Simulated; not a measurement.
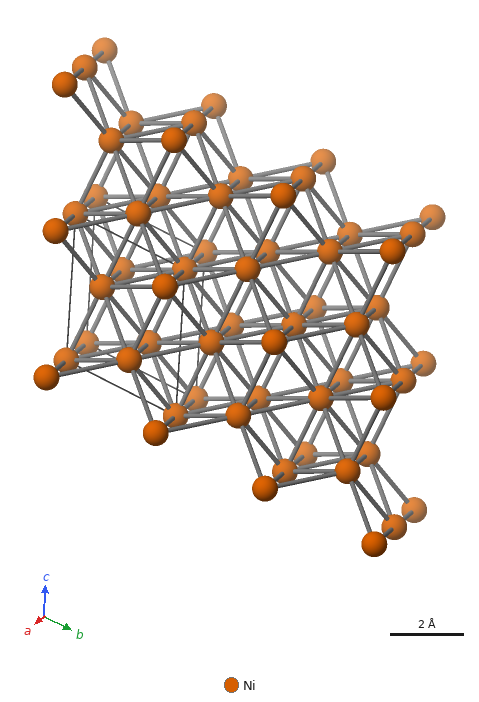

Figure 1. The starting structure (ball-and-stick view of the reduced cell, repeated 2 × 3 × 2, seen slightly off an axis). Near neighbours in the crystal (not all of them lie inside the picture): Ni has 12 Ni at 2.35 to 2.46 Å.

# Ni: geometry relaxation (part 1 of 2)

- system: Ni (R-3m, 3 atoms in the cell)
- method: DFT LDA, scalar-relativistic, plane waves, PAW, spin-polarised

The structure derives from a Materials Project entry. It belongs to a series of runs on one base structure; here: film's bulk on the substrate's plane, third vector and atoms relaxed. Figures and captions count atoms from 1; the log counts them from 0 in places.

### Input
```yaml
crystal:
  lattice:
    - [4.0741618131, 0.0, 0.0]
    - [-2.0370809066, 3.5283276293, 0.0]
    - [-1.3580539377, 0.0, 2.0466392676]
  atoms:
    - { symbol: Ni, position: [0.3333333333, 0.6666666667, 0.0], spin: 0.7 }
    - { symbol: Ni, position: [0.0, 0.0, 0.0], spin: 0.7 }
    - { symbol: Ni, position: [0.6666666667, 0.3333333333, 0.0], spin: 0.7 }
basis:
  ecutwfc: 420
kpoints:
  mp_grid: { grid: [9, 9, 17] }
hamiltonian:
  xc: lda
scf:
  occupations: { method: gaussian, width: 0.1 }
output:
  forces: true
  stress: true
  eigenvalues: true
  populations: true
magnetization:
  spin_polarized: true
relax:
  adjacent_minimum: "off"
  f_tol: 0.01
  max_steps: 50
  cell: { fix: [a, b, gamma], stress_tol: 0.1 }
```

Launch command:
```bash
dft run input.yaml --threads 4 --pin off --max-ram 8192MiB --backend cpu --events-out ev --progress --plain --runs-dir out
```

### Output
```
Engine: dft, aarch64-unknown-linux-gnu
Pseudopotentials: kind: paw
Pseudopotential: Ni, paw, valence charge 18, recommended cutoff 420 eV (normal), Ni.paw
Functional definition: SPW92
  exchange = slater_x
  correlation = pw_c
Crystal: 3 atoms, lattice volume = 29.420 Å³
Basis set: ecut = 420 eV, 567 PW (Γ)
Bands: 34, of which v1, the nominal top of the filled ones, is band 27 counted from 1 (26 counted from 0)
Symmetry: 12 space group operations
Space group: R-3m (ITA 166), of the structure as read, at distance tolerance 3.1e-5 Å
Magnetic group: BNS 166.97 (UNI 1327), of the structure as read, at distance tolerance 3.1e-5 Å
k-points: 385 of 1377
Non-local potential: Ni, projectors of the file, l = 0: 3, l = 1: 2, l = 2: 3, l = 3: 1
PAW form: soft (Blöchl's): semilocal exchange-correlation on the pseudo side does not see the compensation charge
PAW frozen core: Ni, regenerated for the run's functional, and the local potential with it (the file was generated under x = pbe(κ = 0.804, μ = 0.2195149727645171), c = pbe(β = 0.06672455060314922))
PAW one-centre angular grid: Ni, 590 points (default); XC on 64 Gauss nodes
Initial density: superposition of atomic densities (chi_scale 0.1, normalization cell)
Starting moments: Σ|m| = 2.1 μB on 3 of 3 sites
Initial wavefunctions: pseudopotential atomic-orbital guess
Functional: x = slater, c = lda
SCF iter   1: F=—  HF=-17317.531239 eV  |F-HF|=—  |Δ(HF+E_count)|=         —  Δρ=9.63e-2 (↑4.77e-2 ↓9.63e-2)  dr2=3.42e0  dr2_m=1.63e-1  M=2.166 μB ∫|m|=2.257 μB  β_m=0.30  ethr=3.10e-3  ⟨swp⟩=4.7  Hψ=83854  notcnv=0
Mixer restart at iter 1: flushing history
preconditioner: auto → Kerker (q_TF=auto, 3.019 Å⁻¹)  [metal: Δε(μ)=0.001 eV  Ē_g=9.529 eV  σ=0.100 eV  W_gap=0.01  n_scr=10 (ndim 8)  ℏωp=37.5 eV  f_vac=0.000  D(μ)=4.21/eV (n_scr^D=58)]
spin=Collinear: Kerker preconditioning applied to the charge; magnetization (m = ρ↑ − ρ↓) channel mixes plain (no charge-response kernel on spin).
SCF iter   2: F=—  HF=-17316.720417 eV  |F-HF|=—  |Δ(HF+E_count)|=   8.11e-1  Δρ=2.06e-2 (↑2.06e-2 ↓2.02e-2)  dr2=3.80e-2  dr2_m=7.61e-2  M=2.113 μB ∫|m|=2.229 μB  β_m=0.31  ethr=3.10e-3  ⟨swp⟩=2.6  Hψ=46422  notcnv=0  defer=1112
SCF iter   3: F=—  HF=-17317.918948 eV  |F-HF|=—  |Δ(HF+E_count)|=         —  Δρ=2.06e-2 (↑2.06e-2 ↓9.28e-3)  dr2=4.88e-2  dr2_m=2.97e-2  M=2.074 μB ∫|m|=2.205 μB  β_m=0.31  ethr=7.03e-5  ⟨swp⟩=2.2  Hψ=47557  notcnv=0  defer=1113
Mixer restart at iter 3: flushing history
SCF iter   4: F=—  HF=-17318.754520 eV  |F-HF|=—  |Δ(HF+E_count)|=   8.36e-1  Δρ=1.55e-2 (↑1.55e-2 ↓9.03e-3)  dr2=6.65e-2  dr2_m=6.54e-3  M=2.016 μB ∫|m|=2.155 μB  β_m=0.65  ethr=7.03e-5  ⟨swp⟩=2.4  Hψ=44341  notcnv=0  defer=1113
SCF iter   5: F=—  HF=-17319.764090 eV  |F-HF|=—  |Δ(HF+E_count)|=    1.01e0  Δρ=1.67e-2 (↑5.53e-3 ↓1.67e-2)  dr2=8.20e-2  dr2_m=1.24e-2  M=1.860 μB ∫|m|=2.020 μB  β_m=0.73  ethr=7.03e-5  ⟨swp⟩=2.4  Hψ=49325  notcnv=0  defer=1113
SCF iter   6: F=—  HF=-17319.968384 eV  |F-HF|=—  |Δ(HF+E_count)|=   2.04e-1  Δρ=6.17e-3 (↑6.17e-3 ↓1.96e-3)  dr2=1.14e-2  dr2_m=1.69e-3  M=1.786 μB ∫|m|=1.949 μB  β_m=0.71  ethr=7.03e-5  ⟨swp⟩=2.1  Hψ=42817  notcnv=0  defer=1141
SCF iter   7: F=—  HF=-17320.043946 eV  |F-HF|=—  |Δ(HF+E_count)|=   7.56e-2  Δρ=2.55e-3 (↑2.55e-3 ↓2.29e-3)  dr2=4.41e-4  dr2_m=1.45e-3  M=1.723 μB ∫|m|=1.891 μB  β_m=0.86  ethr=2.12e-5  ⟨swp⟩=2.0  Hψ=44176  notcnv=0  defer=1191
SCF iter   8: F=—  HF=-17320.045064 eV  |F-HF|=—  |Δ(HF+E_count)|=   1.12e-3  Δρ=8.86e-4 (↑7.74e-4 ↓8.86e-4)  dr2=2.90e-4  dr2_m=3.80e-6  M=1.723 μB ∫|m|=1.891 μB  β_m=0.88  ethr=8.16e-7  ⟨swp⟩=2.1  Hψ=42688  notcnv=0  defer=1191
SCF iter   9: F=—  HF=-17320.044846 eV  |F-HF|=—  |Δ(HF+E_count)|=   2.18e-4  Δρ=1.88e-3 (↑7.31e-4 ↓1.88e-3)  dr2=1.13e-3  dr2_m=1.06e-4  M=1.723 μB ∫|m|=1.892 μB  β_m=0.67  ethr=5.37e-7  ⟨swp⟩=2.0  Hψ=47543  notcnv=0  defer=1191  recentre
SCF iter  10: F=—  HF=-17320.044965 eV  |F-HF|=—  |Δ(HF+E_count)|=   1.19e-4  Δρ=7.95e-5 (↑7.95e-5 ↓7.06e-5)  dr2=2.99e-6  dr2_m=4.10e-7  M=1.722 μB ∫|m|=1.890 μB  β_m=0.77  ethr=5.37e-7  ⟨swp⟩=2.0  Hψ=42717  notcnv=0  defer=1191
SCF iter  11: F=—  HF=-17320.044965 eV  |F-HF|=—  |Δ(HF+E_count)|=   9.70e-8  Δρ=7.42e-5 (↑3.03e-5 ↓7.42e-5)  dr2=1.61e-6  dr2_m=1.88e-7  M=1.721 μB ∫|m|=1.890 μB  β_m=0.89  ethr=5.53e-9  ⟨swp⟩=2.0  Hψ=44778  notcnv=0  defer=1191
SCF iter  12: F=—  HF=-17320.044967 eV  |F-HF|=—  |Δ(HF+E_count)|=   1.75e-6  Δρ=4.53e-5 (↑1.26e-5 ↓4.53e-5)  dr2=5.30e-7  dr2_m=9.15e-8  M=1.721 μB ∫|m|=1.890 μB  β_m=0.94  ethr=2.98e-9  ⟨swp⟩=2.0  Hψ=34253  notcnv=0  defer=1191
SCF iter  13: F=—  HF=-17320.044967 eV  |F-HF|=—  |Δ(HF+E_count)|=   7.28e-8  Δρ=2.25e-6 (↑8.80e-7 ↓2.25e-6)  dr2=6.60e-10  dr2_m=3.31e-10  M=1.721 μB ∫|m|=1.890 μB  β_m=0.97  ethr=9.81e-10  ⟨swp⟩=2.0  Hψ=35670  notcnv=0  defer=1191
SCF iter  14: F=-17320.044967 eV  HF=-17320.044967 eV  |F-HF|=8.66e-10  |Δ(HF+E_count)|=  4.62e-10  Δρ=1.95e-6 (↑6.67e-7 ↓1.95e-6)  dr2=1.08e-9  dr2_m=1.35e-10  M=1.721 μB ∫|m|=1.890 μB  ethr=1.22e-12  ⟨swp⟩=5.5  Hψ=92647  notcnv=0
SCF 1 converged in 14 iterations: F = -17320.044967 eV  dr2 = 1.08e-9
  greatest PAW one-centre occupation: 1.002 electrons in one spin orbital (limit 2), on the Ni atom at site 2 (counted from 0), in its partial waves of l = 1
relax step   1: F+E_penalty+E_count = -17320.04496697 eV  Δ(F+E_penalty+E_count) = +0.000e0 eV  max|allowed force component| = 8.174e-27 eV/Å  Δτ_max = 0.0000 Å  P = +7.325 GPa  Ω = 29.420 Å³  fix = [a, b, gamma]  reactions: a +11.849, b +17.731 GPa; gamma -3.396 GPa/rad  (14 SCF iters, dr2 threshold 1.00e-7 eV, accepted)
Crystal: 3 atoms, lattice volume = 29.221 Å³
Initial density: handed on by an earlier stage of this run
Starting moments: Σ|m| = 2.1 μB on 3 of 3 sites; this step starts from the density that it was given
Initial wavefunctions: those handed on with the density
iter 1 solved again at ethr=3.56e-6 eV; its pass at ethr=3.10e-3 eV (dr2=1.92e-3 eV) is discarded
SCF iter   1: F=—  HF=-17320.052988 eV  |F-HF|=—  |Δ(HF+E_count)|=         —  Δρ=1.97e-3 (↑1.17e-3 ↓1.97e-3)  dr2=1.57e-3  dr2_m=4.87e-5  M=1.727 μB ∫|m|=1.894 μB  β_m=0.65  ethr=3.56e-6  ⟨swp⟩=2.1  Hψ=111344  notcnv=0
preconditioner: auto → none  [metal: Δε(μ)=0.000 eV  Ē_g=10.327 eV  σ=0.100 eV  W_gap=0.00  n_scr=2 (ndim 8)  ℏωp=37.6 eV  f_vac=0.000  D(μ)=5.25/eV (n_scr^D=94)]
SCF iter   2: F=—  HF=-17320.053698 eV  |F-HF|=—  |Δ(HF+E_count)|=   7.10e-4  Δρ=2.59e-3 (↑2.23e-3 ↓2.59e-3)  dr2=3.43e-3  dr2_m=1.23e-5  M=1.720 μB ∫|m|=1.888 μB  β_m=0.28  ethr=2.91e-6  ⟨swp⟩=2.0  Hψ=46496  notcnv=0  recentre
SCF iter   3: F=—  HF=-17320.052499 eV  |F-HF|=—  |Δ(HF+E_count)|=   1.20e-3  Δρ=3.48e-4 (↑1.62e-4 ↓3.48e-4)  dr2=2.07e-5  dr2_m=3.69e-6  M=1.723 μB ∫|m|=1.891 μB  β_m=0.45  ethr=2.91e-6  ⟨swp⟩=2.8  Hψ=48404  notcnv=0
SCF iter   4: F=—  HF=-17320.052629 eV  |F-HF|=—  |Δ(HF+E_count)|=   1.30e-4  Δρ=2.19e-4 (↑5.38e-5 ↓2.19e-4)  dr2=6.83e-6  dr2_m=3.29e-6  M=1.721 μB ∫|m|=1.889 μB  β_m=0.73  ethr=3.84e-8  ⟨swp⟩=2.0  Hψ=44092  notcnv=0
SCF iter   5: F=—  HF=-17320.052712 eV  |F-HF|=—  |Δ(HF+E_count)|=   8.34e-5  Δρ=2.95e-4 (↑6.34e-5 ↓2.95e-4)  dr2=1.82e-5  dr2_m=4.41e-6  M=1.718 μB ∫|m|=1.886 μB  β_m=0.77  ethr=1.27e-8  ⟨swp⟩=2.1  Hψ=35864  notcnv=0
SCF iter   6: F=—  HF=-17320.052738 eV  |F-HF|=—  |Δ(HF+E_count)|=   2.57e-5  Δρ=1.23e-4 (↑5.00e-5 ↓1.23e-4)  dr2=1.09e-6  dr2_m=9.52e-7  M=1.716 μB ∫|m|=1.884 μB  β_m=0.88  ethr=1.27e-8  ⟨swp⟩=2.0  Hψ=47424  notcnv=0
SCF iter   7: F=—  HF=-17320.052738 eV  |F-HF|=—  |Δ(HF+E_count)|=   3.42e-7  Δρ=5.37e-5 (↑7.75e-6 ↓5.37e-5)  dr2=4.41e-7  dr2_m=1.86e-7  M=1.716 μB ∫|m|=1.884 μB  β_m=0.94  ethr=2.01e-9  ⟨swp⟩=2.1  Hψ=44546  notcnv=0
SCF iter   8: F=—  HF=-17320.052739 eV  |F-HF|=—  |Δ(HF+E_count)|=   5.67e-7  Δρ=3.30e-6 (↑6.66e-7 ↓3.30e-6)  dr2=6.90e-10  dr2_m=5.36e-10  M=1.716 μB ∫|m|=1.884 μB  β_m=0.97  ethr=8.17e-10  ⟨swp⟩=2.0  Hψ=40286  notcnv=0
SCF iter   9: F=-17320.052739 eV  HF=-17320.052739 eV  |F-HF|=3.09e-9  |Δ(HF+E_count)|=   1.85e-9  Δρ=3.54e-6 (↑1.45e-6 ↓3.54e-6)  dr2=4.14e-9  dr2_m=3.49e-10  M=1.716 μB ∫|m|=1.884 μB  ethr=1.28e-12  ⟨swp⟩=1.1  Hψ=77486  notcnv=0
SCF 2 converged in 9 iterations: F = -17320.052739 eV  dr2 = 4.14e-9
relax step   2: F+E_penalty+E_count = -17320.05273866 eV  Δ(F+E_penalty+E_count) = -7.772e-3 eV  max|allowed force component| = 1.151e-27 eV/Å  Δτ_max = 0.0000 Å  P = +9.055 GPa  Ω = 29.221 Å³  energy of the carried Pulay correction = +1.611e-4 eV  fix = [a, b, gamma]  reactions: a +12.701, b +19.032 GPa; gamma -3.655 GPa/rad  (9 SCF iters, dr2 threshold 3.00e-7 eV, accepted)
Crystal: 3 atoms, lattice volume = 28.920 Å³
Basis set: ecut = 420 eV, 555 PW (Γ)
iter 1 solved again at ethr=7.02e-6 eV; its pass at ethr=3.10e-3 eV (dr2=3.79e-3 eV) is discarded
SCF iter   1: F=—  HF=-17320.057531 eV  |F-HF|=—  |Δ(HF+E_count)|=         —  Δρ=3.04e-3 (↑1.80e-3 ↓3.04e-3)  dr2=3.69e-3  dr2_m=1.16e-4  M=1.725 μB ∫|m|=1.890 μB  β_m=0.65  ethr=7.02e-6  ⟨swp⟩=2.0  Hψ=119956  notcnv=0
preconditioner: auto → none  [metal: Δε(μ)=0.001 eV  Ē_g=10.425 eV  σ=0.100 eV  W_gap=0.01  n_scr=2 (ndim 8)  ℏωp=37.8 eV  f_vac=0.000  D(μ)=5.20/eV (n_scr^D=94)]
SCF iter   2: F=—  HF=-17320.059287 eV  |F-HF|=—  |Δ(HF+E_count)|=   1.76e-3  Δρ=4.07e-3 (↑3.43e-3 ↓4.07e-3)  dr2=8.19e-3  dr2_m=3.62e-5  M=1.714 μB ∫|m|=1.880 μB  β_m=0.27  ethr=6.84e-6  ⟨swp⟩=2.0  Hψ=50068  notcnv=0  recentre
SCF iter   3: F=—  HF=-17320.056411 eV  |F-HF|=—  |Δ(HF+E_count)|=   2.88e-3  Δρ=5.35e-4 (↑2.50e-4 ↓5.35e-4)  dr2=4.70e-5  dr2_m=8.50e-6  M=1.719 μB ∫|m|=1.885 μB  β_m=0.45  ethr=6.84e-6  ⟨swp⟩=2.9  Hψ=47745  notcnv=0
SCF iter   4: F=—  HF=-17320.056748 eV  |F-HF|=—  |Δ(HF+E_count)|=   3.37e-4  Δρ=3.66e-4 (↑8.98e-5 ↓3.66e-4)  dr2=1.75e-5  dr2_m=9.85e-6  M=1.715 μB ∫|m|=1.881 μB  β_m=0.73  ethr=8.70e-8  ⟨swp⟩=2.0  Hψ=44839  notcnv=0
SCF iter   5: F=—  HF=-17320.056963 eV  |F-HF|=—  |Δ(HF+E_count)|=   2.15e-4  Δρ=4.94e-4 (↑1.06e-4 ↓4.94e-4)  dr2=4.94e-5  dr2_m=1.22e-5  M=1.711 μB ∫|m|=1.877 μB  β_m=0.67  ethr=3.24e-8  ⟨swp⟩=2.2  Hψ=37302  notcnv=0
SCF iter   6: F=—  HF=-17320.057024 eV  |F-HF|=—  |Δ(HF+E_count)|=   6.09e-5  Δρ=2.03e-4 (↑8.50e-5 ↓2.03e-4)  dr2=3.19e-6  dr2_m=2.58e-6  M=1.707 μB ∫|m|=1.873 μB  β_m=0.87  ethr=3.24e-8  ⟨swp⟩=2.0  Hψ=47275  notcnv=0
SCF iter   7: F=—  HF=-17320.057024 eV  |F-HF|=—  |Δ(HF+E_count)|=   2.85e-7  Δρ=8.02e-5 (↑1.21e-5 ↓8.02e-5)  dr2=8.62e-7  dr2_m=4.54e-7  M=1.707 μB ∫|m|=1.873 μB  β_m=0.94  ethr=5.90e-9  ⟨swp⟩=2.0  Hψ=40943  notcnv=0
SCF iter   8: F=—  HF=-17320.057026 eV  |F-HF|=—  |Δ(HF+E_count)|=   1.26e-6  Δρ=5.85e-6 (↑1.20e-6 ↓5.85e-6)  dr2=4.32e-9  dr2_m=1.87e-9  M=1.707 μB ∫|m|=1.873 μB  β_m=0.97  ethr=1.60e-9  ⟨swp⟩=2.2  Hψ=44742  notcnv=0
SCF iter   9: F=-17320.057026 eV  HF=-17320.057026 eV  |F-HF|=1.23e-8  |Δ(HF+E_count)|=   1.72e-8  Δρ=7.13e-6 (↑2.85e-6 ↓7.13e-6)  dr2=1.61e-8  dr2_m=1.45e-9  M=1.707 μB ∫|m|=1.873 μB  ethr=8.00e-12  ⟨swp⟩=2.0  Hψ=82605  notcnv=0
SCF 3 converged in 9 iterations: F = -17320.057026 eV  dr2 = 1.61e-8
relax step   3: F+E_penalty+E_count = -17320.05702558 eV  Δ(F+E_penalty+E_count) = -4.287e-3 eV  max|allowed force component| = 5.634e-27 eV/Å  Δτ_max = 0.0000 Å  P = +11.840 GPa  Ω = 28.920 Å³  energy of the carried Pulay correction = +4.055e-4 eV  fix = [a, b, gamma]  reactions: a +14.063, b +21.125 GPa; gamma -4.077 GPa/rad  (9 SCF iters, dr2 threshold 3.00e-7 eV, accepted)
Crystal: 3 atoms, lattice volume = 28.940 Å³
iter 1 solved again at ethr=4.57e-8 eV; its pass at ethr=3.10e-3 eV (dr2=2.47e-5 eV) is discarded
SCF iter   1: F=—  HF=-17320.057032 eV  |F-HF|=—  |Δ(HF+E_count)|=         —  Δρ=2.10e-4 (↑1.26e-4 ↓2.10e-4)  dr2=1.78e-5  dr2_m=5.37e-7  M=1.706 μB ∫|m|=1.872 μB  β_m=0.65  ethr=4.57e-8  ⟨swp⟩=2.0  Hψ=108781  notcnv=0
preconditioner: auto → none  [metal: Δε(μ)=0.000 eV  Ē_g=10.439 eV  σ=0.100 eV  W_gap=0.00  n_scr=2 (ndim 8)  ℏωp=37.8 eV  f_vac=0.000  D(μ)=5.21/eV (n_scr^D=94)]
SCF iter   2: F=—  HF=-17320.057040 eV  |F-HF|=—  |Δ(HF+E_count)|=   8.18e-6  Δρ=2.79e-4 (↑2.37e-4 ↓2.79e-4)  dr2=3.90e-5  dr2_m=1.58e-7  M=1.707 μB ∫|m|=1.873 μB  β_m=0.29  ethr=3.30e-8  ⟨swp⟩=2.0  Hψ=45442  notcnv=0  recentre
SCF iter   3: F=—  HF=-17320.057026 eV  |F-HF|=—  |Δ(HF+E_count)|=   1.37e-5  Δρ=3.47e-5 (↑1.74e-5 ↓3.47e-5)  dr2=1.69e-7  dr2_m=3.75e-8  M=1.707 μB ∫|m|=1.873 μB  β_m=0.46  ethr=3.30e-8  ⟨swp⟩=2.7  Hψ=47076  notcnv=0
SCF iter   4: F=—  HF=-17320.057028 eV  |F-HF|=—  |Δ(HF+E_count)|=   1.56e-6  Δρ=2.49e-5 (↑5.93e-6 ↓2.49e-5)  dr2=8.51e-8  dr2_m=4.37e-8  M=1.707 μB ∫|m|=1.873 μB  β_m=0.73  ethr=3.12e-10  ⟨swp⟩=2.0  Hψ=45887  notcnv=0
SCF iter   5: F=—  HF=-17320.057029 eV  |F-HF|=—  |Δ(HF+E_count)|=   1.04e-6  Δρ=3.17e-5 (↑6.44e-6 ↓3.17e-5)  dr2=1.96e-7  dr2_m=5.20e-8  M=1.707 μB ∫|m|=1.873 μB  β_m=0.74  ethr=1.58e-10  ⟨swp⟩=2.0  Hψ=36936  notcnv=0
SCF iter   6: F=-17320.057029 eV  HF=-17320.057029 eV  |F-HF|=4.34e-8  |Δ(HF+E_count)|=   2.62e-7  Δρ=2.16e-5 (↑8.33e-6 ↓2.16e-5)  dr2=6.15e-8  dr2_m=1.69e-8  M=1.707 μB ∫|m|=1.874 μB  ethr=1.58e-10  ⟨swp⟩=2.2  Hψ=97255  notcnv=0
SCF 4 converged in 6 iterations: F = -17320.057029 eV  dr2 = 6.15e-8
```

Time and hardware: the LDA cell relaxation behind this (3 atoms in its input) took 62 s of wall time on 4 threads of Arm Neoverse V2, with a peak memory of 0.83 GiB. The host was shared, and the program was a development build.
